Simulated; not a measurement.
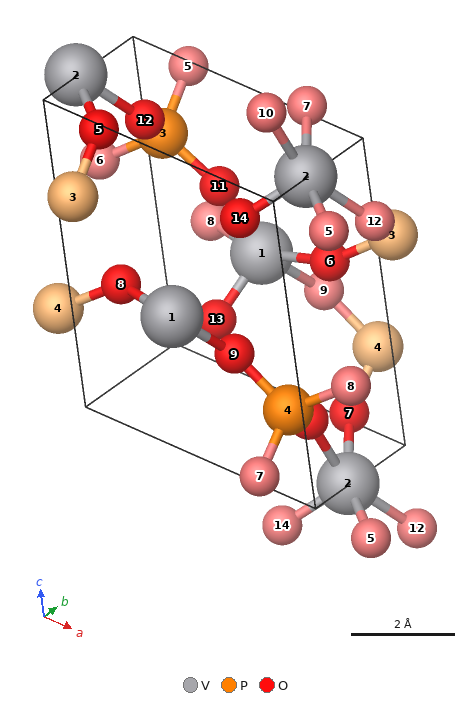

The input geometry (ball-and-stick view of the cell of the calculation, seen slightly off an axis; neighbours outside the cell are drawn fainter; atoms are numbered from 1 in the order of the input). An atom can appear more than once, as a periodic image.

**VPO₅: geometry relaxation (part 1 of 3)**

VPO₅ (Cc, 14 atoms in the cell), computed with DFT PBEsol, scalar-relativistic, plane waves, PAW, no spin polarisation.

The structure derives from a Materials Project entry. Figures and captions count atoms from 1; the log counts them from 0 in places.

Output
```
Engine: dft, x86_64-unknown-linux-gnu
Pseudopotentials: kind: paw
Pseudopotential: V, paw, valence charge 13, recommended cutoff 420 eV (normal), V.paw
Pseudopotential: P, paw, valence charge 5, recommended cutoff 420 eV (normal), P.paw
Pseudopotential: O, paw, valence charge 6, recommended cutoff 420 eV (normal), O.paw
Functional definition: PBEsol
  exchange = pbesol_x
  correlation = pbesol_c
Crystal: 14 atoms, lattice volume = 161.812 Å³
Basis set: ecut = 420 eV, 3167 PW (Γ), exchange–correlation on 72×72×100 points (8 copies of the dense FFT grid, shifted against one another)
Bands: 62, of which v1, the nominal top of the filled ones, is band 48 counted from 1 (47 counted from 0)
Symmetry: 2 space group operations
Space group: Cc (ITA 9), of the structure as read, at distance tolerance 5.4e-5 Å
k-points: 47 of 144 (time reversal used)
Non-local potential: V, projectors of the file, l = 0: 3, l = 1: 2, l = 2: 3, l = 3: 1
Non-local potential: P, projectors of the file, l = 0: 2, l = 1: 2, l = 2: 2
Non-local potential: O, projectors of the file, l = 0: 2, l = 1: 2, l = 2: 1
PAW form: soft (Blöchl's): semilocal exchange-correlation on the pseudo side does not see the compensation charge
PAW frozen core: V, regenerated for the run's functional, and the local potential with it (the file was generated under x = pbe(κ = 0.804, μ = 0.2195149727645171), c = pbe(β = 0.06672455060314922))
PAW frozen core: P, regenerated for the run's functional, and the local potential with it (the file was generated under x = pbe(κ = 0.804, μ = 0.2195149727645171), c = pbe(β = 0.06672455060314922))
PAW frozen core: O, regenerated for the run's functional, and the local potential with it (the file was generated under x = pbe(κ = 0.804, μ = 0.2195149727645171), c = pbe(β = 0.06672455060314922))
PAW one-centre angular grid: V, 590 points (default); XC on 64 Gauss nodes
PAW one-centre angular grid: P, 110 points (default); XC on 64 Gauss nodes
PAW one-centre angular grid: O, 110 points (default); XC on 64 Gauss nodes
Initial density: superposition of atomic densities (neutral atoms: chi_scale 0, normalization atom), corrected by the library's trained network
Initial wavefunctions: pseudopotential atomic-orbital guess
Functional: x = pbesol(κ = 0.804, μ = 0.12345679012345678), c = pbesol(β = 0.046)
SCF iter   1: F=—  HF=-12865.810451 eV  |F-HF|=—  |Δ(HF+E_count)|=         —  Δρ=1.50e-2  dr2=2.75e-1  ethr=1.77e-3  ⟨swp⟩=6.5  Hψ=12952  notcnv=0  defer=120
preconditioner: auto → Resta (q_TF=auto, 2.501 Å⁻¹)  ε∞=5.5  [insulator: Δε(μ)=1.610 eV  Ē_g=12.289 eV  σ=0.020 eV  W_gap=1.00  n_scr=32 (ndim 8)  ℏωp=26.1 eV  f_vac=0.115  D(μ)=0.00/eV (n_scr^D=0)  ε∞_Penn≈5.5]
SCF iter   2: F=—  HF=-12865.770816 eV  |F-HF|=—  |Δ(HF+E_count)|=   3.96e-2  Δρ=1.17e-2  dr2=2.46e-1  ethr=2.87e-4  ⟨swp⟩=2.6  Hψ=5291  notcnv=0  defer=304
SCF iter   3: F=—  HF=-12865.746354 eV  |F-HF|=—  |Δ(HF+E_count)|=   2.45e-2  Δρ=4.75e-3  dr2=3.57e-2  ethr=2.56e-4  ⟨swp⟩=2.7  Hψ=4226  notcnv=0  defer=304
SCF iter   4: F=—  HF=-12865.742242 eV  |F-HF|=—  |Δ(HF+E_count)|=   4.11e-3  Δρ=1.42e-3  dr2=3.11e-3  ethr=3.72e-5  ⟨swp⟩=2.8  Hψ=4221  notcnv=0  defer=304
SCF iter   5: F=—  HF=-12865.742221 eV  |F-HF|=—  |Δ(HF+E_count)|=   2.06e-5  Δρ=6.67e-4  dr2=6.37e-4  ethr=3.24e-6  ⟨swp⟩=2.4  Hψ=4149  notcnv=0  defer=304
SCF iter   6: F=—  HF=-12865.742264 eV  |F-HF|=—  |Δ(HF+E_count)|=   4.34e-5  Δρ=1.52e-4  dr2=4.00e-5  ethr=6.63e-7  ⟨swp⟩=2.0  Hψ=4014  notcnv=0  defer=304
SCF iter   7: F=—  HF=-12865.742312 eV  |F-HF|=—  |Δ(HF+E_count)|=   4.74e-5  Δρ=8.04e-5  dr2=8.64e-6  ethr=4.17e-8  ⟨swp⟩=2.0  Hψ=4149  notcnv=0  defer=304
SCF iter   8: F=—  HF=-12865.742314 eV  |F-HF|=—  |Δ(HF+E_count)|=   2.46e-6  Δρ=3.30e-5  dr2=1.81e-6  ethr=9.00e-9  ⟨swp⟩=2.0  Hψ=4225  notcnv=0  defer=304
SCF iter   9: F=—  HF=-12865.742315 eV  |F-HF|=—  |Δ(HF+E_count)|=   2.79e-7  Δρ=1.23e-5  dr2=2.53e-7  ethr=1.89e-9  ⟨swp⟩=2.0  Hψ=4102  notcnv=0  defer=304
SCF iter  10: F=-12865.742315 eV  HF=-12865.742315 eV  |F-HF|=6.40e-9  |Δ(HF+E_count)|=   1.92e-7  Δρ=2.85e-6  dr2=1.73e-8  ethr=1.04e-10  ⟨swp⟩=14.1  Hψ=13703  notcnv=0
SCF 1 converged in 10 iterations: F = -12865.742315 eV  dr2 = 1.73e-8
  greatest PAW one-centre occupation: 1.000 electrons in one spin orbital (limit 2), on the V atom at site 1 (counted from 0), in its partial waves of l = 0
relax step   1: F+E_penalty+E_count = -12865.74231481 eV  Δ(F+E_penalty+E_count) = +0.000e0 eV  max|allowed force component| = 5.976e-1 eV/Å  Δτ_max = 0.0000 Å  P = +0.934 GPa  Ω = 161.812 Å³  (10 SCF iters, dr2 threshold 1.00e-7 eV, accepted)
Crystal: 14 atoms, lattice volume = 162.687 Å³
Basis set: ecut = 420 eV, 3191 PW (Γ), exchange–correlation on 72×72×100 points (8 copies of the dense FFT grid, shifted against one another)
Initial density: handed on by an earlier stage of this run
Initial wavefunctions: those handed on with the density
iter 1 solved again at ethr=1.24e-5 eV; its pass at ethr=3.10e-3 eV (dr2=1.20e-2 eV) is discarded
SCF iter   1: F=—  HF=-12865.772254 eV  |F-HF|=—  |Δ(HF+E_count)|=         —  Δρ=2.99e-3  dr2=1.18e-2  ethr=1.24e-5  ⟨swp⟩=6.1  Hψ=13509  notcnv=0  defer=8
preconditioner: auto → Resta (q_TF=auto, 2.499 Å⁻¹)  ε∞=5.5  [insulator: Δε(μ)=1.673 eV  Ē_g=12.316 eV  σ=0.020 eV  W_gap=1.00  n_scr=32 (ndim 8)  ℏωp=26.0 eV  f_vac=0.116  D(μ)=0.00/eV (n_scr^D=0)  ε∞_Penn≈5.5]
SCF iter   2: F=—  HF=-12865.771950 eV  |F-HF|=—  |Δ(HF+E_count)|=   3.03e-4  Δρ=2.84e-3  dr2=1.17e-2  ethr=1.23e-5  ⟨swp⟩=3.6  Hψ=5408  notcnv=0  defer=1
SCF iter   3: F=—  HF=-12865.770712 eV  |F-HF|=—  |Δ(HF+E_count)|=   1.24e-3  Δρ=1.27e-3  dr2=1.73e-3  ethr=1.21e-5  ⟨swp⟩=2.8  Hψ=3964  notcnv=0
SCF iter   4: F=—  HF=-12865.770509 eV  |F-HF|=—  |Δ(HF+E_count)|=   2.03e-4  Δρ=4.44e-4  dr2=1.90e-4  ethr=1.80e-6  ⟨swp⟩=2.2  Hψ=3827  notcnv=0
SCF iter   5: F=—  HF=-12865.770500 eV  |F-HF|=—  |Δ(HF+E_count)|=   9.08e-6  Δρ=1.00e-4  dr2=1.52e-5  ethr=1.98e-7  ⟨swp⟩=2.6  Hψ=4711  notcnv=0
SCF iter   6: F=—  HF=-12865.770505 eV  |F-HF|=—  |Δ(HF+E_count)|=   4.89e-6  Δρ=3.52e-5  dr2=2.19e-6  ethr=1.58e-8  ⟨swp⟩=2.4  Hψ=4684  notcnv=0
SCF iter   7: F=-12865.770505 eV  HF=-12865.770505 eV  |F-HF|=3.27e-8  |Δ(HF+E_count)|=   7.07e-7  Δρ=1.46e-5  dr2=4.08e-7  ethr=1.46e-9  ⟨swp⟩=11.5  Hψ=14077  notcnv=0
SCF 2 converged in 7 iterations: F = -12865.770505 eV  dr2 = 4.08e-7
[... from here on the iterations of each SCF are left out, up to the last one ...]
relax step   2: F+E_penalty+E_count = -12865.77050545 eV  Δ(F+E_penalty+E_count) = -2.819e-2 eV  max|allowed force component| = 3.165e-1 eV/Å  Δτ_max = 0.0164 Å  P = +0.635 GPa  Ω = 162.687 Å³  energy of the carried Pulay correction = -4.359e-3 eV  (7 SCF iters, dr2 threshold 1.40e-6 eV, accepted)
Crystal: 14 atoms, lattice volume = 163.501 Å³
Basis set: ecut = 420 eV, 3209 PW (Γ), exchange–correlation on 72×72×100 points (8 copies of the dense FFT grid, shifted against one another)
preconditioner: auto → Resta (q_TF=auto, 2.497 Å⁻¹)  ε∞=5.5  [insulator: Δε(μ)=1.691 eV  Ē_g=12.312 eV  σ=0.020 eV  W_gap=1.00  n_scr=32 (ndim 8)  ℏωp=26.0 eV  f_vac=0.120  D(μ)=0.00/eV (n_scr^D=0)  ε∞_Penn≈5.5]
SCF 3 converged in 6 iterations: F = -12865.778722 eV  dr2 = 1.15e-6
relax step   3: F+E_penalty+E_count = -12865.77872240 eV  Δ(F+E_penalty+E_count) = -8.217e-3 eV  max|allowed force component| = 7.042e-2 eV/Å  Δτ_max = 0.0100 Å  P = +0.061 GPa  Ω = 163.501 Å³  energy of the carried Pulay correction = -8.393e-3 eV  (6 SCF iters, dr2 threshold 1.40e-6 eV, accepted)
Crystal: 14 atoms, lattice volume = 163.632 Å³
preconditioner: auto → Resta (q_TF=auto, 2.496 Å⁻¹)  ε∞=5.4  [insulator: Δε(μ)=1.722 eV  Ē_g=12.326 eV  σ=0.020 eV  W_gap=1.00  n_scr=32 (ndim 8)  ℏωp=26.0 eV  f_vac=0.118  D(μ)=0.00/eV (n_scr^D=0)  ε∞_Penn≈5.4]
SCF 4 converged in 6 iterations: F = -12865.778925 eV  dr2 = 1.25e-7
relax step   4: F+E_penalty+E_count = -12865.77892500 eV  Δ(F+E_penalty+E_count) = -2.026e-4 eV  max|allowed force component| = 4.527e-2 eV/Å  Δτ_max = 0.0047 Å  P = -0.032 GPa  Ω = 163.632 Å³  energy of the carried Pulay correction = -9.040e-3 eV  (6 SCF iters, dr2 threshold 3.10e-7 eV, accepted)
Crystal: 14 atoms, lattice volume = 163.918 Å³
Basis set: ecut = 420 eV, 3213 PW (Γ), exchange–correlation on 72×72×100 points (8 copies of the dense FFT grid, shifted against one another)
preconditioner: auto → Resta (q_TF=auto, 2.496 Å⁻¹)  ε∞=5.4  [insulator: Δε(μ)=1.723 eV  Ē_g=12.325 eV  σ=0.020 eV  W_gap=1.00  n_scr=32 (ndim 8)  ℏωp=25.9 eV  f_vac=0.119  D(μ)=0.00/eV (n_scr^D=0)  ε∞_Penn≈5.4]
SCF 5 converged in 7 iterations: F = -12865.778606 eV  dr2 = 8.65e-8
relax step   5: F+E_penalty+E_count = -12865.77860614 eV  Δ(F+E_penalty+E_count) = +3.189e-4 eV  max|allowed force component| = 4.125e-2 eV/Å  Δτ_max = 0.0107 Å  P = -0.044 GPa  Ω = 163.918 Å³  energy of the carried Pulay correction = -1.045e-2 eV  (7 SCF iters, dr2 threshold 1.28e-7 eV, accepted)
Crystal: 14 atoms, lattice volume = 164.496 Å³
Basis set: ecut = 420 eV, 3229 PW (Γ), exchange–correlation on 72×72×100 points (8 copies of the dense FFT grid, shifted against one another)
preconditioner: auto → Resta (q_TF=auto, 2.494 Å⁻¹)  ε∞=5.4  [insulator: Δε(μ)=1.726 eV  Ē_g=12.320 eV  σ=0.020 eV  W_gap=1.00  n_scr=32 (ndim 8)  ℏωp=25.9 eV  f_vac=0.122  D(μ)=0.00/eV (n_scr^D=0)  ε∞_Penn≈5.4]
SCF 6 converged in 7 iterations: F = -12865.775925 eV  dr2 = 5.88e-8
relax step   6: F+E_penalty+E_count = -12865.77592496 eV  Δ(F+E_penalty+E_count) = +2.681e-3 eV  max|allowed force component| = 2.164e-2 eV/Å  Δτ_max = 0.0094 Å  P = -0.253 GPa  Ω = 164.496 Å³  energy of the carried Pulay correction = -1.329e-2 eV  (7 SCF iters, dr2 threshold 1.06e-7 eV, accepted)
Crystal: 14 atoms, lattice volume = 164.285 Å³
Basis set: ecut = 420 eV, 3221 PW (Γ), exchange–correlation on 72×72×100 points (8 copies of the dense FFT grid, shifted against one another)
preconditioner: auto → Resta (q_TF=auto, 2.495 Å⁻¹)  ε∞=5.4  [insulator: Δε(μ)=1.726 eV  Ē_g=12.330 eV  σ=0.020 eV  W_gap=1.00  n_scr=32 (ndim 8)  ℏωp=25.9 eV  f_vac=0.120  D(μ)=0.00/eV (n_scr^D=0)  ε∞_Penn≈5.4]
SCF 7 converged in 6 iterations: F = -12865.777242 eV  dr2 = 1.05e-7
relax step   7: F+E_penalty+E_count = -12865.77724243 eV  Δ(F+E_penalty+E_count) = -1.317e-3 eV  max|allowed force component| = 1.000e-2 eV/Å  Δτ_max = 0.0032 Å  P = +0.021 GPa  Ω = 164.285 Å³  energy of the carried Pulay correction = -1.226e-2 eV  (6 SCF iters, dr2 threshold 2.15e-7 eV, accepted)
Crystal: 14 atoms, lattice volume = 164.302 Å³
preconditioner: auto → Resta (q_TF=auto, 2.495 Å⁻¹)  ε∞=5.4  [insulator: Δε(μ)=1.727 eV  Ē_g=12.329 eV  σ=0.020 eV  W_gap=1.00  n_scr=32 (ndim 8)  ℏωp=25.9 eV  f_vac=0.120  D(μ)=0.00/eV (n_scr^D=0)  ε∞_Penn≈5.4]
SCF 8 converged in 7 iterations: F = -12865.777175 eV  dr2 = 3.44e-9
relax step   8: F+E_penalty+E_count = -12865.77717547 eV  Δ(F+E_penalty+E_count) = +6.696e-5 eV  max|allowed force component| = 1.365e-2 eV/Å  Δτ_max = 0.0016 Å  P = -0.006 GPa  Ω = 164.302 Å³  energy of the carried Pulay correction = -1.234e-2 eV  (7 SCF iters, dr2 threshold 6.26e-9 eV, accepted)
Crystal: 14 atoms, lattice volume = 164.293 Å³
Basis set: ecut = 420 eV, 3225 PW (Γ), exchange–correlation on 72×72×100 points (8 copies of the dense FFT grid, shifted against one another)
SCF 9 converged in 6 iterations: F = -12865.777245 eV  dr2 = 4.69e-9
relax step   9: F+E_penalty+E_count = -12865.77724485 eV  Δ(F+E_penalty+E_count) = -6.937e-5 eV  max|allowed force component| = 4.333e-3 eV/Å  Δτ_max = 0.0008 Å  P = +0.002 GPa  Ω = 164.293 Å³  energy of the carried Pulay correction = -1.230e-2 eV  (6 SCF iters, dr2 threshold 1.16e-8 eV, accepted)
Initial wavefunctions: pseudopotential atomic-orbital guess (no wavefunctions were taken with the density)
SCF 10 converged in 8 iterations: F = -12865.791179 eV  dr2 = 2.82e-11
relax step  10: F+E_penalty+E_count = -12865.79117883 eV  Δ(F+E_penalty+E_count) = -1.393e-2 eV  max|allowed force component| = 4.365e-3 eV/Å  Δτ_max = 0.0000 Å  P = +0.151 GPa  Ω = 164.293 Å³  stress off target by 1.91e-1 GPa  SCF on the basis re-selected at this cell (its energy is not comparable with the rows above)  (8 SCF iters)
basis re-selected at this cell: Δ(F+E_penalty+E_count) = -1.393e-2 eV, ΔP = +0.149 GPa vs the last step (what re-selecting the basis moved, of the pressure what is left beyond the Pulay correction that the steps carried, after the strain that the cell walked since its last selection, with what the two solves' SCF thresholds leave and, on support functions, any second-order correction that the steps lacked; it is no measure of the basis error at this ecutwfc). This SCF's stress stands 1.91e-1 GPa from its target on what of the cell is left free (relax.cell.stress_tol is 5.00e-2 GPa) and its largest allowed force component is 4.37e-3 eV/Å (relax.f_tol is 5.00e-3 eV/Å): not within both, so this SCF does not close the relaxation
Crystal: 14 atoms, lattice volume = 164.868 Å³
Basis set: ecut = 420 eV, 3233 PW (Γ), exchange–correlation on 72×72×100 points (8 copies of the dense FFT grid, shifted against one another)
preconditioner: auto → Resta (q_TF=auto, 2.493 Å⁻¹)  ε∞=5.4  [insulator: Δε(μ)=1.724 eV  Ē_g=12.323 eV  σ=0.020 eV  W_gap=1.00  n_scr=32 (ndim 8)  ℏωp=25.9 eV  f_vac=0.125  D(μ)=0.00/eV (n_scr^D=0)  ε∞_Penn≈5.4]
SCF 11 converged in 7 iterations: F = -12865.788685 eV  dr2 = 5.12e-8
relax step  11: F+E_penalty+E_count = -12865.78868542 eV  Δ(F+E_penalty+E_count) = +2.493e-3 eV  max|allowed force component| = 2.303e-2 eV/Å  Δτ_max = 0.0074 Å  P = +0.046 GPa  Ω = 164.868 Å³  energy of the carried Pulay correction = -2.868e-3 eV  (7 SCF iters, dr2 threshold 9.09e-8 eV, accepted)
Crystal: 14 atoms, lattice volume = 165.015 Å³
preconditioner: auto → Resta (q_TF=auto, 2.493 Å⁻¹)  ε∞=5.4  [insulator: Δε(μ)=1.725 eV  Ē_g=12.322 eV  σ=0.020 eV  W_gap=1.00  n_scr=32 (ndim 8)  ℏωp=25.9 eV  f_vac=0.125  D(μ)=0.00/eV (n_scr^D=0)  ε∞_Penn≈5.4]
SCF 12 converged in 6 iterations: F = -12865.788006 eV  dr2 = 3.19e-8
relax step  12: F+E_penalty+E_count = -12865.78800612 eV  Δ(F+E_penalty+E_count) = +6.793e-4 eV  max|allowed force component| = 1.091e-2 eV/Å  Δτ_max = 0.0028 Å  P = -0.019 GPa  Ω = 165.015 Å³  energy of the carried Pulay correction = -3.606e-3 eV  (6 SCF iters, dr2 threshold 3.32e-8 eV, accepted)
Crystal: 14 atoms, lattice volume = 165.012 Å³
SCF 13 converged in 6 iterations: F = -12865.788024 eV  dr2 = 1.13e-9
relax step  13: F+E_penalty+E_count = -12865.78802423 eV  Δ(F+E_penalty+E_count) = -1.811e-5 eV  max|allowed force component| = 3.458e-3 eV/Å  Δτ_max = 0.0003 Å  P = -0.001 GPa  Ω = 165.012 Å³  energy of the carried Pulay correction = -3.595e-3 eV  (6 SCF iters, dr2 threshold 7.43e-9 eV, accepted)
iter 1 solved again at ethr=9.01e-7 eV; its pass at ethr=3.10e-3 eV (dr2=8.65e-4 eV) is discarded
SCF iter   1: F=—  HF=-12865.791511 eV  |F-HF|=—  |Δ(HF+E_count)|=         —  Δρ=8.09e-5  dr2=6.20e-7  ethr=9.01e-7  ⟨swp⟩=5.1  Hψ=21700  notcnv=0
eigensolver tolerance schedule: the retry pair's looser diagonalisation over-reported the residual by 1394.04 of it (diagonalisation noise at 0.68 of the residual, at the tolerance the schedule requests for it); recorded, not acted on — ethr = c·dr2/N_el stays at c = 1.0e-1
SCF iter   2: F=—  HF=-12865.791611 eV  |F-HF|=—  |Δ(HF+E_count)|=   1.00e-4  Δρ=4.12e-5  dr2=2.64e-7  ethr=6.46e-10  ⟨swp⟩=3.6  Hψ=6229  notcnv=0
SCF iter   3: F=—  HF=-12865.791636 eV  |F-HF|=—  |Δ(HF+E_count)|=   2.46e-5  Δρ=2.14e-5  dr2=4.61e-7  ethr=2.75e-10  ⟨swp⟩=2.1  Hψ=4475  notcnv=0
SCF iter   4: F=—  HF=-12865.791639 eV  |F-HF|=—  |Δ(HF+E_count)|=   3.33e-6  Δρ=3.20e-6  dr2=6.08e-9  ethr=2.75e-10  ⟨swp⟩=2.4  Hψ=4512  notcnv=0
SCF iter   5: F=—  HF=-12865.791639 eV  |F-HF|=—  |Δ(HF+E_count)|=   7.96e-8  Δρ=2.14e-6  dr2=6.16e-9  ethr=6.34e-12  ⟨swp⟩=3.0  Hψ=5195  notcnv=0
SCF iter   6: F=—  HF=-12865.791639 eV  |F-HF|=—  |Δ(HF+E_count)|=   1.39e-9  Δρ=4.72e-7  dr2=2.99e-10  ethr=6.34e-12  ⟨swp⟩=2.1  Hψ=4333  notcnv=0
SCF iter   7: F=-12865.791639 eV  HF=-12865.791639 eV  |F-HF|=3.46e-11  |Δ(HF+E_count)|=  8.73e-11  Δρ=9.91e-8  dr2=1.62e-11  ethr=1.00e-12  ⟨swp⟩=6.3  Hψ=10277  notcnv=0
SCF 14 converged in 7 iterations: F = -12865.791639 eV  dr2 = 1.62e-11
relax step  14: F+E_penalty+E_count = -12865.79163937 eV  Δ(F+E_penalty+E_count) = -3.615e-3 eV  max|allowed force component| = 3.583e-3 eV/Å  Δτ_max = 0.0000 Å  P = +0.017 GPa  Ω = 165.012 Å³  stress off target by 2.90e-2 GPa  SCF on the basis re-selected at this cell (its energy is not comparable with the rows above)  (7 SCF iters)
```

Cost: the PBEsol cell relaxation behind this (14 atoms in its input) took 4 min of wall time on 8 threads of Intel Xeon at 2.5 GHz (Skylake/Cascade Lake), with a peak memory of 0.98 GiB. The command was `dft run input.yaml --threads 8 --pin off --max-ram 22528MiB --backend cpu --events-out ev --progress --plain --runs-dir out`. The host was shared, so the time is rough. The program was a development build.
